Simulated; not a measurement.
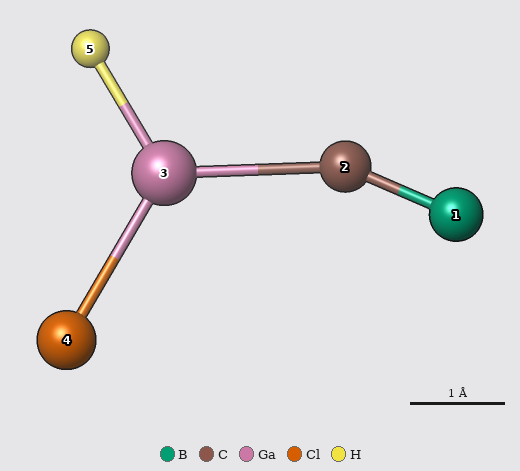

The input geometry (ball-and-stick view, seen on its broad side; atoms are numbered from 1 in the order of the input). Sticks mark near contacts.

## Geometry relaxation of CHBClGa (part 1 of 2)

System: CHBClGa.
Method: RKS PBE0-D4/def2-TZVP.

Figures and captions count atoms from 1; the log counts them from 0 in places.

### Input
```yaml
crystal:
  periodic: [false, false, false]
  atoms:
    - {symbol: B, position_ang: [-0.485040, -2.095120, 1.294920]}
    - {symbol: C, position_ang: [0.136030, -1.074270, 0.751690]}
    - {symbol: Ga, position_ang: [0.211270, 0.561060, -0.300480]}
    - {symbol: Cl, position_ang: [-1.402140, 1.217950, -1.441580]}
    - {symbol: H, position_ang: [1.539890, 1.390380, -0.304540]}
basis:
  gaussian: {orbitals: def2-TZVP}
hamiltonian: {xc: pbe0, dispersion: d4}
relax: {f_tol: 0.005, max_steps: 200}
```

Run on 2 threads of Arm Neoverse V1, 23 GiB of memory available, shared host.

Run as:
```bash
dft run in.yaml --threads 2 --pin off --events-out ev --progress --plain --max-ram 4352MiB
```

### The program's output
```
Functional definition: PBE0
  name "PBE0"
  cite "Adamo & Barone, J. Chem. Phys. 110, 6158 (1999) doi:10.1063/1.478522"
  cite "Perdew, Burke & Ernzerhof, Phys. Rev. Lett. 77, 3865 (1996) doi:10.1103/PhysRevLett.77.3865"
  parent pbe
  parameter a = 0.25
  parameter kappa = 0.804
  parameter beta = 0.06672455060314922
  exchange = (1 - a)*pbe_x(kappa = kappa, mu = beta*pi^2/3) + a*exact_x
  correlation = pbe_c(beta = beta)
1074 factors; their error is unknown
mean field evaluation 1: about -66599.5825 eV, gradient 7.2e1 eV
mean field evaluation 2: about -66542.8702 eV, gradient 1.3e2 eV
mean field evaluation 4: about -66611.1465 eV, gradient 2.0e1 eV
mean field evaluation 8: about -66612.1003 eV, gradient 1.3e0 eV
mean field evaluation 16: about -66612.3353 eV, gradient 6.7e-3 eV
mean field -66612.33528307 eV, -2447.9581701903 hartree, gradient 5.3e-5 eV, S^2 0.000000; 2 other end points of the search recorded, 0 dependent functions left out
the calculation of the forces begins
reference -66612.33531316 eV, -2447.9581712962 hartree; 30, 30 occupied and 123, 123 virtual orbitals, 1074 factors
relax step   1: F+E_penalty+E_count = -66612.45456474 eV  Δ(F+E_penalty+E_count) = +0.000e0 eV  max|allowed force component| = 2.977e0 eV/Å  Δτ_max = 0.0000 Å  (61 SCF iters, accepted)
these checks for a lower state are left out or cut short: starts, cluster_reference, orbital_swaps, neighbouring_geometries, increment
1074 factors; their error is unknown
mean field evaluation 32: about -66612.2637 eV, gradient 1.2e-1 eV
mean field -66612.49163305 eV, -2447.9639159461 hartree, gradient 1.3e-5 eV, S^2 0.000000; 0 other end points of the search recorded, 0 dependent functions left out
[... from here on the field's lines of each further geometry are left out, up to the last ...]
relax step   2: F+E_penalty+E_count = -66612.61109671 eV  Δ(F+E_penalty+E_count) = -1.565e-1 eV  max|allowed force component| = 1.031e0 eV/Å  Δτ_max = 0.0613 Å  (46 SCF iters, accepted)
relax step   3: F+E_penalty+E_count = -66612.66082221 eV  Δ(F+E_penalty+E_count) = -4.973e-2 eV  max|allowed force component| = 1.203e0 eV/Å  Δτ_max = 0.1340 Å  (52 SCF iters, accepted)
relax step   4: F+E_penalty+E_count = -66612.69382761 eV  Δ(F+E_penalty+E_count) = -3.301e-2 eV  max|allowed force component| = 5.434e-1 eV/Å  Δτ_max = 0.0523 Å  (46 SCF iters, accepted)
relax step   5: F+E_penalty+E_count = -66612.73604360 eV  Δ(F+E_penalty+E_count) = -4.222e-2 eV  max|allowed force component| = 3.940e-1 eV/Å  Δτ_max = 0.1447 Å  (50 SCF iters, accepted)
relax step   6: F+E_penalty+E_count = -66612.76812604 eV  Δ(F+E_penalty+E_count) = -3.208e-2 eV  max|allowed force component| = 9.406e-1 eV/Å  Δτ_max = 0.1914 Å  (47 SCF iters, accepted)
relax step   7: F+E_penalty+E_count = -66612.79130716 eV  Δ(F+E_penalty+E_count) = -2.318e-2 eV  max|allowed force component| = 1.487e0 eV/Å  Δτ_max = 0.1551 Å  (48 SCF iters, accepted)
relax step   8: F+E_penalty+E_count = -66612.85099555 eV  Δ(F+E_penalty+E_count) = -5.969e-2 eV  max|allowed force component| = 6.113e-1 eV/Å  Δτ_max = 0.1215 Å  (47 SCF iters, accepted)
relax step   9: F+E_penalty+E_count = -66612.87353068 eV  Δ(F+E_penalty+E_count) = -2.254e-2 eV  max|allowed force component| = 5.090e-1 eV/Å  Δτ_max = 0.1844 Å  (44 SCF iters, accepted)
relax step  10: F+E_penalty+E_count = -66612.88938862 eV  Δ(F+E_penalty+E_count) = -1.586e-2 eV  max|allowed force component| = 4.376e-1 eV/Å  Δτ_max = 0.0400 Å  (42 SCF iters, accepted)
relax step  11: F+E_penalty+E_count = -66612.89210932 eV  Δ(F+E_penalty+E_count) = -2.721e-3 eV  max|allowed force component| = 3.238e-1 eV/Å  Δτ_max = 0.0448 Å  (41 SCF iters, accepted)
relax step  12: F+E_penalty+E_count = -66612.96246289 eV  Δ(F+E_penalty+E_count) = -7.035e-2 eV  max|allowed force component| = 7.864e-1 eV/Å  Δτ_max = 0.1746 Å  (43 SCF iters, accepted)
relax step  13: F+E_penalty+E_count = -66613.25585217 eV  Δ(F+E_penalty+E_count) = -2.934e-1 eV  max|allowed force component| = 8.285e-1 eV/Å  Δτ_max = 0.1913 Å  (42 SCF iters, accepted)
relax step  14: F+E_penalty+E_count = -66613.93586233 eV  Δ(F+E_penalty+E_count) = -6.800e-1 eV  max|allowed force component| = 1.532e0 eV/Å  Δτ_max = 0.1953 Å  (40 SCF iters, accepted)
relax step  15: F+E_penalty+E_count = -66614.69420276 eV  Δ(F+E_penalty+E_count) = -7.583e-1 eV  max|allowed force component| = 1.812e0 eV/Å  Δτ_max = 0.1950 Å  (37 SCF iters, accepted)
relax step  16: F+E_penalty+E_count = -66615.41125948 eV  Δ(F+E_penalty+E_count) = -7.171e-1 eV  max|allowed force component| = 1.363e0 eV/Å  Δτ_max = 0.1930 Å  (36 SCF iters, accepted)
relax step  17: F+E_penalty+E_count = -66615.83514928 eV  Δ(F+E_penalty+E_count) = -4.239e-1 eV  max|allowed force component| = 6.045e-1 eV/Å  Δτ_max = 0.1949 Å  (37 SCF iters, accepted)
relax step  18: F+E_penalty+E_count = -66616.05130990 eV  Δ(F+E_penalty+E_count) = -2.162e-1 eV  max|allowed force component| = 6.215e-1 eV/Å  Δτ_max = 0.2000 Å  (38 SCF iters, accepted)
relax step  19: F+E_penalty+E_count = -66616.20301375 eV  Δ(F+E_penalty+E_count) = -1.517e-1 eV  max|allowed force component| = 2.830e-1 eV/Å  Δτ_max = 0.1946 Å  (38 SCF iters, accepted)
relax step  20: F+E_penalty+E_count = -66616.29669245 eV  Δ(F+E_penalty+E_count) = -9.368e-2 eV  max|allowed force component| = 4.364e-1 eV/Å  Δτ_max = 0.1993 Å  (31 SCF iters, accepted)
relax step  21: F+E_penalty+E_count = -66616.35045569 eV  Δ(F+E_penalty+E_count) = -5.376e-2 eV  max|allowed force component| = 1.941e-1 eV/Å  Δτ_max = 0.1959 Å  (38 SCF iters, accepted)
relax step  22: F+E_penalty+E_count = -66616.36065068 eV  Δ(F+E_penalty+E_count) = -1.019e-2 eV  max|allowed force component| = 7.002e-2 eV/Å  Δτ_max = 0.1565 Å  (39 SCF iters, accepted)
relax step  23: F+E_penalty+E_count = -66616.36018675 eV  Δ(F+E_penalty+E_count) = +4.639e-4 eV  max|allowed force component| = 1.585e-1 eV/Å  Δτ_max = 0.0262 Å  (33 SCF iters, rejected (line search))
relax step  24: F+E_penalty+E_count = -66616.36137882 eV  Δ(F+E_penalty+E_count) = -7.281e-4 eV  max|allowed force component| = 1.683e-2 eV/Å  Δτ_max = 0.0130 Å  (34 SCF iters, accepted)
relax step  25: F+E_penalty+E_count = -66616.36151980 eV  Δ(F+E_penalty+E_count) = -1.410e-4 eV  max|allowed force component| = 7.767e-3 eV/Å  Δτ_max = 0.0142 Å  (33 SCF iters, accepted)
relax step  26: F+E_penalty+E_count = -66616.36152254 eV  Δ(F+E_penalty+E_count) = -2.741e-6 eV  max|allowed force component| = 1.084e-2 eV/Å  Δτ_max = 0.0028 Å  (35 SCF iters, accepted)
the calculation of the forces begins
reference -66616.24610178 eV, -2448.1018901269 hartree; 30, 30 occupied and 123, 123 virtual orbitals, 1074 factors
relax step  27: F+E_penalty+E_count = -66616.36152400 eV  Δ(F+E_penalty+E_count) = -1.465e-6 eV  max|allowed force component| = 1.861e-4 eV/Å  Δτ_max = 0.0004 Å  (22 SCF iters, accepted)
```

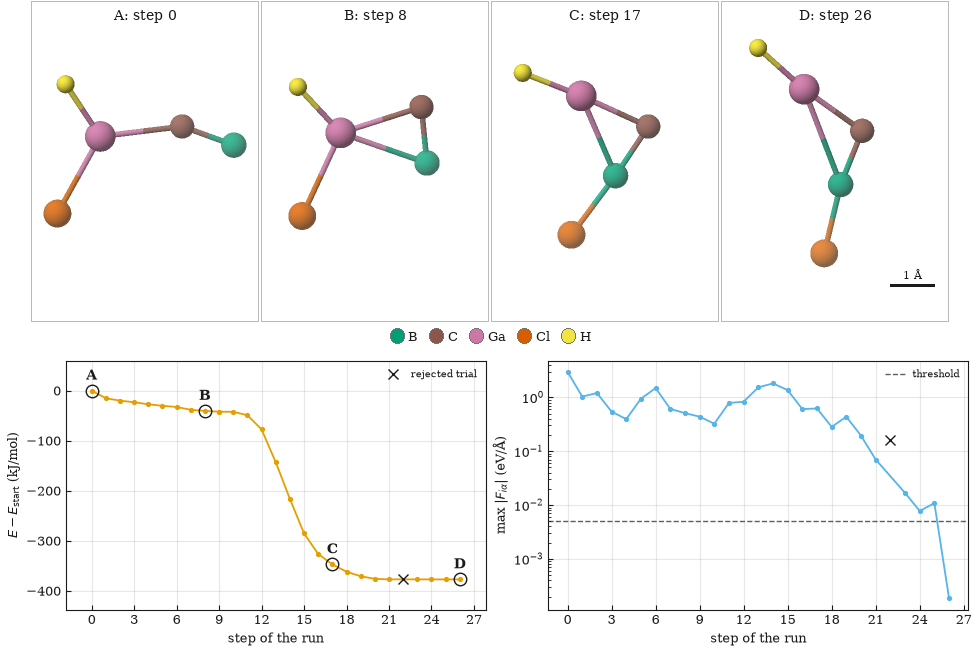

Frames of the relaxation (ball-and-stick view, seen at a tilt) above the curves, on which the letters mark them (the first geometry is step 0 here and step 1 in the log).

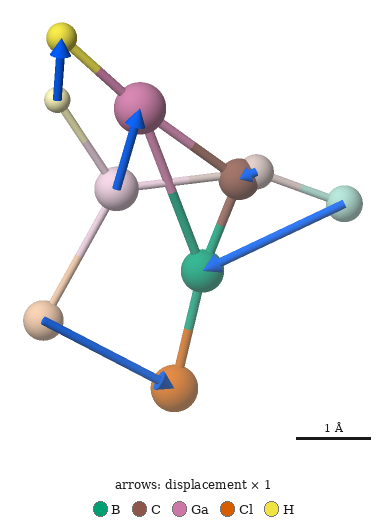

Start (faint) and end (solid) with the displacements as blue arrows, at true length (ball-and-stick view, seen at a tilt). The two geometries are laid on each other by the best rigid fit. After 26 geometry steps the energy has fallen by 377.0 kJ/mol. The largest force component goes from 3 to 0.00019 eV/Å. The line search rejected the trial step at point 22 (counted from 0) and went back. B1 moves most after the best rigid fit: 2.13 Å. By element the largest moves are B 2.13 Å, Cl 2.11 Å, Ga 1.18 Å, H 0.88 Å, C 0.26 Å. Among the contacts that change: B1–Cl4 4.394 → 1.700 Å, Ga3–Cl4 2.082 → 4.069 Å, B1–Ga3 3.176 → 2.538 Å, C2–Ga3 1.946 → 1.767 Å. New bonds form: B1–Cl4 (4.39 → 1.70 Å). Bonds break: Ga3–Cl4 (2.08 → 4.07 Å). Among the angles that change: C2–Ga3–H5 118.6° → 174.1°, B1–C2–Ga3 153.6° → 107.1°. (Atoms are counted from 1 in the order of the input.)

```
1074 factors; their error is unknown
mean field -66616.24607363 eV, -2448.1018890925 hartree, gradient 4.5e-5 eV, S^2 0.000000; 1 other end points of the search recorded, 0 dependent functions left out
the calculation of the forces begins
reference -66616.24610178 eV, -2448.1018901269 hartree; 30, 30 occupied and 123, 123 virtual orbitals, 1074 factors
Total energy: -66616.36155215 eV, -2448.1061328499 hartree
Atom 0 at    -1.059624    -0.605914    -0.021761 Å, force     0.000022     0.000037    -0.000003 eV/Å
Atom 1 at     0.119907    -0.839811     0.644227 Å, force     0.000094    -0.000001     0.000042 eV/Å
Atom 2 at     1.234077     0.458182     0.200190 Å, force     0.000058     0.000001     0.000005 eV/Å
Atom 3 at    -2.601780    -0.526904    -0.732242 Å, force    -0.000186    -0.000035    -0.000060 eV/Å
Atom 4 at     2.307430     1.514447    -0.090404 Å, force     0.000012    -0.000001     0.000016 eV/Å
Dipole moment:     0.349911     0.521852    -0.220140 e Å
```

### Trajectory as extended XYZ (Å, eV, eV/Å), 27 frames, from step=1 to step=27
```
5
Properties=species:S:1:pos:R:3:forces:R:3 step=1 energy=-66612.45456
B    -0.4850   -2.0951    1.2949   -1.6289  -2.2139   1.0791
C     0.1360   -1.0743    0.7517    1.8460   2.9767  -1.4983
Ga    0.2113    0.5611   -0.3005    0.6267  -0.9776   0.9097
Cl   -1.4021    1.2180   -1.4416   -0.7206   0.2960  -0.4952
H     1.5399    1.3904   -0.3045   -0.1232  -0.0812   0.0047
5
Properties=species:S:1:pos:R:3:forces:R:3 step=2 energy=-66612.61110
B    -0.5205   -2.0926    1.2602   -0.7512  -0.7337   0.2332
C     0.1821   -1.0419    0.7758    0.9126   1.0309  -0.3724
Ga    0.2283    0.5465   -0.2877   -0.0673  -0.3398   0.2102
Cl   -1.4335    1.2074   -1.4448   -0.0609   0.0313  -0.0436
H     1.5436    1.3806   -0.3035   -0.0333   0.0113  -0.0275
5
Properties=species:S:1:pos:R:3:forces:R:3 step=3 energy=-66612.66082
B    -0.6055   -2.0801    1.1574    0.5961   0.9887  -0.3562
C     0.2529   -0.9976    0.8556   -0.4961  -1.2028   0.5530
Ga    0.2577    0.5237   -0.2542   -0.2780   0.2692  -0.3020
Cl   -1.4449    1.1559   -1.4117    0.1604  -0.0797   0.1126
H     1.5398    1.3981   -0.3471    0.0177   0.0246  -0.0075
5
Properties=species:S:1:pos:R:3:forces:R:3 step=4 energy=-66612.69383
B    -0.6096   -2.0481    1.1381    0.2828   0.5282  -0.2079
C     0.2972   -1.0193    0.8730   -0.2731  -0.5434   0.2702
Ga    0.2263    0.5203   -0.2327   -0.0303   0.0760  -0.2172
Cl   -1.4373    1.1663   -1.4267    0.0572  -0.0873   0.1257
H     1.5234    1.3809   -0.3517   -0.0366   0.0265   0.0292
5
Properties=species:S:1:pos:R:3:forces:R:3 step=5 energy=-66612.73604
B    -0.6798   -1.9513    1.0566    0.2662   0.3791  -0.1373
C     0.3568   -1.0352    0.9058   -0.2235  -0.3940   0.1464
Ga    0.2571    0.4847   -0.2415    0.0624   0.0969   0.0248
Cl   -1.4516    1.0947   -1.3746   -0.0413  -0.0354  -0.0142
H     1.5175    1.4070   -0.3463   -0.0637  -0.0466  -0.0198
```

Run time: the PBE0-D4/def2-TZVP relaxation behind this (5 atoms in its input) needed 1.8 min on 2 threads of Arm Neoverse V1. The machine was shared with other jobs. The program was a development build.
